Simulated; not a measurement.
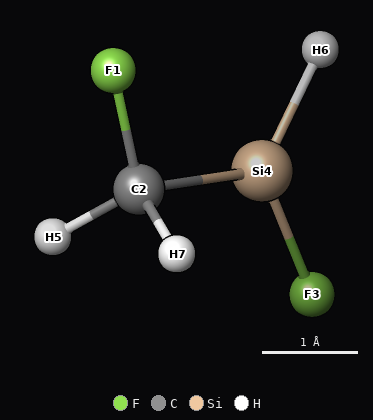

The structure as given in the input (ball-and-stick view, seen at a tilt; atoms are numbered from 1 in the order of the input). Bond lengths as drawn: C–F 1.36 Å, C–H 1.12 Å, C–Si 1.88 Å, F–Si 1.59 Å and H–Si 1.49 Å.

## Geometry relaxation of CH3F2Si (charge +1)

CH3F2Si, charge +1, computed with RKS PBE0-D4/def2-TZVP.

Figures and captions count atoms from 1; the log counts them from 0 in places.

The input:
```yaml
crystal:
  periodic: [false, false, false]
  atoms:
    - {symbol: F, position_ang: [-1.154793, -1.574217, 0.551437]}
    - {symbol: C, position_ang: [0.137015, -1.152240, 0.452754]}
    - {symbol: F, position_ang: [1.455533, 1.513021, 0.099152]}
    - {symbol: Si, position_ang: [0.083021, 0.718045, 0.241915]}
    - {symbol: H, position_ang: [0.669237, -1.604216, -0.422878]}
    - {symbol: H, position_ang: [-1.137090, 1.573991, 0.190992]}
    - {symbol: H, position_ang: [0.739365, -1.400925, 1.363573]}
basis:
  gaussian: {orbitals: def2-TZVP}
total_charge: 1
hamiltonian: {xc: pbe0, dispersion: d4}
relax: {f_tol: 0.005, max_steps: 200}
```

Run on 2 threads of Intel Xeon, 11 GiB of memory available, shared host.

Run as:
```bash
dft run in.yaml --threads 2 --pin off --events-out ev --progress --plain --max-ram 4352MiB
```

What the program printed:
```
Functional definition: PBE0
  name "PBE0"
  cite "Adamo & Barone, J. Chem. Phys. 110, 6158 (1999) doi:10.1063/1.478522"
  cite "Perdew, Burke & Ernzerhof, Phys. Rev. Lett. 77, 3865 (1996) doi:10.1103/PhysRevLett.77.3865"
  parent pbe
  parameter a = 0.25
  parameter kappa = 0.804
  parameter beta = 0.06672455060314922
  exchange = (1 - a)*pbe_x(kappa = kappa, mu = beta*pi^2/3) + a*exact_x
  correlation = pbe_c(beta = beta)
892 factors; their error is unknown
mean field evaluation 1: about -14371.4891 eV, gradient 8.3e1 eV
mean field evaluation 2: about -14350.1209 eV, gradient 1.4e2 eV
mean field evaluation 4: about -14382.3285 eV, gradient 7.7e0 eV
mean field evaluation 8: about -14382.4424 eV, gradient 1.4e-1 eV
mean field evaluation 16: about -14382.4911 eV, gradient 2.5e-5 eV
mean field -14382.49114739 eV, -528.5468008639 hartree, gradient 2.5e-5 eV, S^2 0.000000; 0 other end points of the search recorded, 0 dependent functions left out
the calculation of the forces begins
reference -14382.49117189 eV, -528.5468017645 hartree; 20, 20 occupied and 128, 128 virtual orbitals, 892 factors
relax step   1: F+E_penalty+E_count = -14382.56655556 eV  Δ(F+E_penalty+E_count) = +0.000e0 eV  max|allowed force component| = 1.629e0 eV/Å  Δτ_max = 0.0000 Å  (27 SCF iters, accepted)
these checks for a lower state are left out or cut short: starts, cluster_reference, orbital_swaps, neighbouring_geometries, increment
892 factors; their error is unknown
mean field -14382.54483323 eV, -528.5487737821 hartree, gradient 1.6e-5 eV, S^2 0.000000; 0 other end points of the search recorded, 0 dependent functions left out
the calculation of the forces begins
reference -14382.54485765 eV, -528.5487746796 hartree; 20, 20 occupied and 128, 128 virtual orbitals, 892 factors
relax step   2: F+E_penalty+E_count = -14382.62043197 eV  Δ(F+E_penalty+E_count) = -5.388e-2 eV  max|allowed force component| = 9.747e-1 eV/Å  Δτ_max = 0.0240 Å  (32 SCF iters, accepted)
these checks for a lower state are left out or cut short: starts, cluster_reference, orbital_swaps, neighbouring_geometries, increment
892 factors; their error is unknown
mean field -14382.56344874 eV, -528.5494578896 hartree, gradient 1.5e-5 eV, S^2 0.000000; 0 other end points of the search recorded, 0 dependent functions left out
the calculation of the forces begins
reference -14382.56347310 eV, -528.5494587849 hartree; 20, 20 occupied and 128, 128 virtual orbitals, 892 factors
relax step   3: F+E_penalty+E_count = -14382.63925241 eV  Δ(F+E_penalty+E_count) = -1.882e-2 eV  max|allowed force component| = 1.235e-1 eV/Å  Δτ_max = 0.0264 Å  (31 SCF iters, accepted)
these checks for a lower state are left out or cut short: starts, cluster_reference, orbital_swaps, neighbouring_geometries, increment
892 factors; their error is unknown
mean field evaluation 32: about -14382.5150 eV, gradient 3.8e-1 eV
mean field -14382.56382195 eV, -528.5494716047 hartree, gradient 1.5e-5 eV, S^2 0.000000; 0 other end points of the search recorded, 0 dependent functions left out
the calculation of the forces begins
reference -14382.56384633 eV, -528.5494725006 hartree; 20, 20 occupied and 128, 128 virtual orbitals, 892 factors
relax step   4: F+E_penalty+E_count = -14382.63961501 eV  Δ(F+E_penalty+E_count) = -3.626e-4 eV  max|allowed force component| = 3.358e-2 eV/Å  Δτ_max = 0.0037 Å  (33 SCF iters, accepted)
these checks for a lower state are left out or cut short: starts, cluster_reference, orbital_swaps, neighbouring_geometries, increment
892 factors; their error is unknown
mean field -14382.56391975 eV, -528.5494751990 hartree, gradient 1.5e-5 eV, S^2 0.000000; 0 other end points of the search recorded, 0 dependent functions left out
the calculation of the forces begins
reference -14382.56394416 eV, -528.5494760958 hartree; 20, 20 occupied and 128, 128 virtual orbitals, 892 factors
relax step   5: F+E_penalty+E_count = -14382.63973116 eV  Δ(F+E_penalty+E_count) = -1.161e-4 eV  max|allowed force component| = 3.259e-2 eV/Å  Δτ_max = 0.0084 Å  (32 SCF iters, accepted)
these checks for a lower state are left out or cut short: starts, cluster_reference, orbital_swaps, neighbouring_geometries, increment
892 factors; their error is unknown
mean field -14382.56385864 eV, -528.5494729532 hartree, gradient 1.5e-5 eV, S^2 0.000000; 0 other end points of the search recorded, 0 dependent functions left out
the calculation of the forces begins
reference -14382.56388307 eV, -528.5494738509 hartree; 20, 20 occupied and 128, 128 virtual orbitals, 892 factors
relax step   6: F+E_penalty+E_count = -14382.63966591 eV  Δ(F+E_penalty+E_count) = +6.525e-5 eV  max|allowed force component| = 4.287e-2 eV/Å  Δτ_max = 0.0072 Å  (31 SCF iters, rejected (line search))
these checks for a lower state are left out or cut short: starts, cluster_reference, orbital_swaps, neighbouring_geometries, increment
892 factors; their error is unknown
mean field -14382.56397862 eV, -528.5494773624 hartree, gradient 1.5e-5 eV, S^2 0.000000; 0 other end points of the search recorded, 0 dependent functions left out
the calculation of the forces begins
reference -14382.56400304 eV, -528.5494782598 hartree; 20, 20 occupied and 128, 128 virtual orbitals, 892 factors
relax step   7: F+E_penalty+E_count = -14382.63978354 eV  Δ(F+E_penalty+E_count) = -5.238e-5 eV  max|allowed force component| = 1.623e-2 eV/Å  Δτ_max = 0.0036 Å  (32 SCF iters, accepted)
these checks for a lower state are left out or cut short: starts, cluster_reference, orbital_swaps, neighbouring_geometries, increment
892 factors; their error is unknown
mean field evaluation 64: about -14382.5640 eV, gradient 2.5e-3 eV
mean field -14382.56398022 eV, -528.5494774210 hartree, gradient 1.5e-5 eV, S^2 0.000000; 0 other end points of the search recorded, 0 dependent functions left out
the calculation of the forces begins
reference -14382.56400465 eV, -528.5494783188 hartree; 20, 20 occupied and 128, 128 virtual orbitals, 892 factors
relax step   8: F+E_penalty+E_count = -14382.63977974 eV  Δ(F+E_penalty+E_count) = +3.793e-6 eV  max|allowed force component| = 2.407e-2 eV/Å  Δτ_max = 0.0019 Å  (33 SCF iters, rejected (line search))
these checks for a lower state are left out or cut short: starts, cluster_reference, orbital_swaps, neighbouring_geometries, increment
892 factors; their error is unknown
mean field -14382.56399151 eV, -528.5494778359 hartree, gradient 1.5e-5 eV, S^2 0.000000; 0 other end points of the search recorded, 0 dependent functions left out
the calculation of the forces begins
reference -14382.56401593 eV, -528.5494787334 hartree; 20, 20 occupied and 128, 128 virtual orbitals, 892 factors
relax step   9: F+E_penalty+E_count = -14382.63979508 eV  Δ(F+E_penalty+E_count) = -1.154e-5 eV  max|allowed force component| = 2.985e-3 eV/Å  Δτ_max = 0.0009 Å  (33 SCF iters, accepted)
892 factors; their error is unknown
mean field evaluation 96: about -14382.5640 eV, gradient 1.9e-5 eV
```

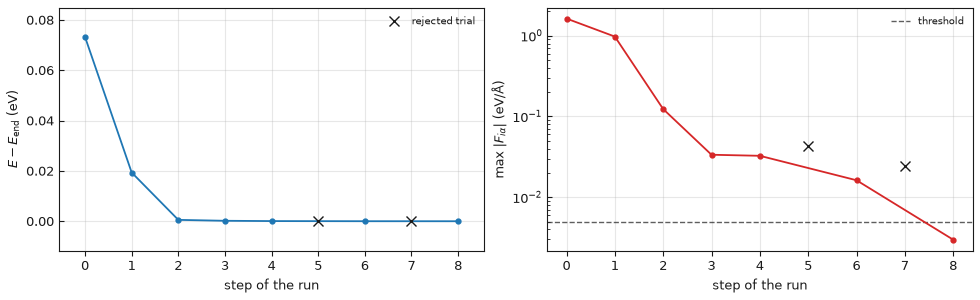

Progress of the relaxation, step by step (the first geometry is step 0 here and step 1 in the log).

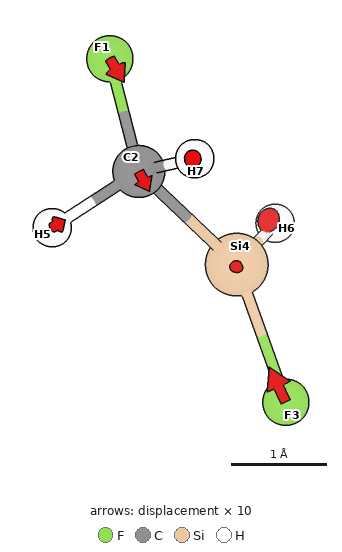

The starting structure with the displacements as red arrows, magnified 10 times (ball-and-stick view, seen at a tilt). The two geometries are laid on each other by the best rigid fit. Over 8 geometry steps the energy falls by 0.073 eV. Largest force component: 1.6 eV/Å at the start, 0.003 eV/Å at the end. The line search rejected the trial steps at points 5, 7 (counted from 0) and went back. The atom that moves furthest after the best rigid fit is F3 (0.042 Å). Largest moves by element: F 0.042 Å, H 0.037 Å, C 0.025 Å, Si 0.012 Å. Among the contacts that change: F3–Si4 1.593 → 1.543 Å, C2–Si4 1.883 → 1.860 Å, C2–H5 1.120 → 1.100 Å, Si4–H6 1.491 → 1.471 Å. (Atoms are counted from 1 in the order of the input.)

```
mean field -14382.56399151 eV, -528.5494778359 hartree, gradient 1.5e-5 eV, S^2 0.000000; 1 other end points of the search recorded, 0 dependent functions left out
the calculation of the forces begins
reference -14382.56401593 eV, -528.5494787334 hartree; 20, 20 occupied and 128, 128 virtual orbitals, 892 factors
Total energy: -14382.63981950 eV, -528.5522644632 hartree
Atom 0 at    -1.140561    -1.546647     0.547186 Å, force     0.002297     0.001714    -0.000320 eV/Å
Atom 1 at     0.152290    -1.132432     0.449906 Å, force    -0.000980     0.002377    -0.001578 eV/Å
Atom 2 at     1.424613     1.484353     0.102982 Å, force     0.000455     0.000206    -0.000795 eV/Å
Atom 3 at     0.094656     0.714771     0.241579 Å, force    -0.000157    -0.000505     0.002985 eV/Å
Atom 4 at     0.657879    -1.593640    -0.411307 Å, force    -0.000624    -0.001616     0.000410 eV/Å
Atom 5 at    -1.122789     1.539984     0.195143 Å, force    -0.000437    -0.001734    -0.000656 eV/Å
Atom 6 at     0.726201    -1.392931     1.351457 Å, force    -0.000554    -0.000443    -0.000046 eV/Å
Dipole moment:     0.054668     0.275141    -0.033847 e Å
```

Trajectory as extended XYZ (Å, eV, eV/Å), 9 frames, from step=1 to step=9:
```
7
Properties=species:S:1:pos:R:3:forces:R:3 step=1 energy=-14382.56656
F    -1.1548   -1.5742    0.5514    0.3556   0.0750  -0.0225
C     0.1370   -1.1522    0.4528    0.4953   0.0030  -0.0198
F     1.4555    1.5130    0.0992   -1.6292  -0.9941   0.1750
Si    0.0830    0.7180    0.2419    1.2946   0.8200  -0.1424
H     0.6692   -1.6042   -0.4229   -0.3817   0.2007   0.4435
H    -1.1371    1.5740    0.1910    0.2824  -0.2042   0.0125
H     0.7394   -1.4009    1.3636   -0.4169   0.0996  -0.4463
7
Properties=species:S:1:pos:R:3:forces:R:3 step=2 energy=-14382.62043
F    -1.1414   -1.5665    0.5499    0.0063  -0.0168   0.0016
C     0.1450   -1.1432    0.4514    0.2223   0.0985  -0.0199
F     1.4394    1.4954    0.1016   -0.9747  -0.5804   0.1033
Si    0.0829    0.7158    0.2422    0.9202   0.4664  -0.0885
H     0.6612   -1.5964   -0.4154   -0.1124   0.0670   0.1377
H    -1.1255    1.5631    0.1919    0.0618  -0.0699   0.0058
H     0.7306   -1.3949    1.3553   -0.1235   0.0353  -0.1400
7
Properties=species:S:1:pos:R:3:forces:R:3 step=3 energy=-14382.63925
F    -1.1372   -1.5602    0.5490   -0.0511  -0.0147   0.0036
C     0.1490   -1.1341    0.4502    0.0389   0.0598  -0.0089
F     1.4223    1.4755    0.1045    0.1235   0.0648  -0.0125
Si    0.0905    0.7147    0.2419   -0.1082  -0.0657   0.0127
H     0.6584   -1.5878   -0.4127    0.0053  -0.0160   0.0022
H    -1.1182    1.5524    0.1930   -0.0136  -0.0125   0.0017
H     0.7274   -1.3870    1.3510    0.0052  -0.0157   0.0012
7
Properties=species:S:1:pos:R:3:forces:R:3 step=4 energy=-14382.63962
F    -1.1381   -1.5580    0.5487   -0.0336  -0.0035   0.0017
C     0.1492   -1.1332    0.4501    0.0332   0.0286  -0.0041
F     1.4248    1.4782    0.1039    0.0032   0.0000   0.0000
Si    0.0910    0.7151    0.2421    0.0018  -0.0057  -0.0003
H     0.6584   -1.5894   -0.4118    0.0006  -0.0055  -0.0012
H    -1.1202    1.5496    0.1934   -0.0059  -0.0084   0.0015
H     0.7272   -1.3888    1.3506    0.0007  -0.0055   0.0024
7
Properties=species:S:1:pos:R:3:forces:R:3 step=5 energy=-14382.63973
F    -1.1394   -1.5497    0.5477   -0.0326  -0.0174   0.0032
C     0.1512   -1.1328    0.4500    0.0299   0.0244  -0.0051
F     1.4246    1.4805    0.1037    0.0004   0.0043  -0.0010
Si    0.0925    0.7144    0.2418    0.0118   0.0037   0.0009
H     0.6585   -1.5917   -0.4116   -0.0029  -0.0054   0.0009
H    -1.1221    1.5436    0.1944   -0.0039  -0.0045   0.0001
H     0.7271   -1.3909    1.3510   -0.0027  -0.0051   0.0009
7
Properties=species:S:1:pos:R:3:forces:R:3 step=6 energy=-14382.63967 accepted=F
F    -1.1406   -1.5467    0.5480    0.0306   0.0264  -0.0044
C     0.1527   -1.1305    0.4495   -0.0319  -0.0301   0.0094
F     1.4271    1.4830    0.1038    0.0002   0.0171   0.0002
Si    0.0955    0.7169    0.2424   -0.0156  -0.0429  -0.0041
H     0.6566   -1.5937   -0.4118    0.0035   0.0115   0.0024
H    -1.1253    1.5371    0.1942    0.0102   0.0122   0.0011
H     0.7262   -1.3927    1.3509    0.0030   0.0057  -0.0046
7
Properties=species:S:1:pos:R:3:forces:R:3 step=7 energy=-14382.63978
F    -1.1402   -1.5470    0.5473   -0.0162  -0.0070   0.0014
C     0.1520   -1.1327    0.4499    0.0154   0.0084  -0.0022
F     1.4242    1.4841    0.1031    0.0020  -0.0015  -0.0002
Si    0.0944    0.7143    0.2418   -0.0003   0.0115  -0.0002
H     0.6579   -1.5934   -0.4114   -0.0003  -0.0031   0.0002
H    -1.1224    1.5407    0.1949   -0.0005  -0.0054   0.0003
H     0.7263   -1.3926    1.3514   -0.0001  -0.0029   0.0007
7
Properties=species:S:1:pos:R:3:forces:R:3 step=8 energy=-14382.63978 accepted=F
F    -1.1406   -1.5452    0.5468    0.0024   0.0013  -0.0003
C     0.1529   -1.1326    0.4499   -0.0048   0.0098   0.0037
F     1.4246    1.4853    0.1022    0.0003   0.0037   0.0019
Si    0.0949    0.7157    0.2427    0.0047  -0.0241  -0.0068
H     0.6579   -1.5948   -0.4111   -0.0011   0.0064  -0.0005
H    -1.1234    1.5394    0.1949   -0.0003   0.0004   0.0027
H     0.7260   -1.3943    1.3516   -0.0013   0.0024  -0.0008
7
Properties=species:S:1:pos:R:3:forces:R:3 step=9 energy=-14382.63979
F    -1.1406   -1.5466    0.5472    0.0023   0.0017  -0.0003
C     0.1523   -1.1324    0.4499   -0.0010   0.0024  -0.0016
F     1.4246    1.4844    0.1030    0.0005   0.0002  -0.0008
Si    0.0947    0.7148    0.2416   -0.0002  -0.0005   0.0030
H     0.6579   -1.5936   -0.4113   -0.0006  -0.0016   0.0004
H    -1.1228    1.5400    0.1951   -0.0004  -0.0017  -0.0007
H     0.7262   -1.3929    1.3515   -0.0006  -0.0004   0.0000
```

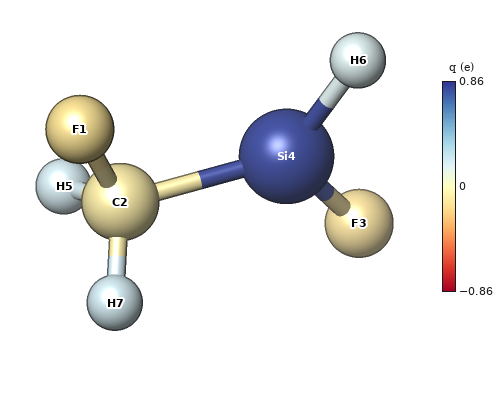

Mulliken charges, as the colour of each atom (ball-and-stick view, seen at a tilt; atoms are numbered from 1 in the order of the input). By element: F −0.15 to −0.14, C −0.09, Si +0.82 and H +0.16 to +0.20 e.

Key numbers:

| quantity | value |
| --- | --- |
| outcome | converged |
| total energy | −14382.6398 eV |
| mean-field energy | −14382.5640 eV |
| dispersion energy | −0.0758 eV |
| SCF solution under orbital rotations | stable |
| largest force (length of the vector) at the end | 0.003 eV/Å |
| wall time | 23 s (CPU time 43 s) |
| peak memory | 0.29 GiB |
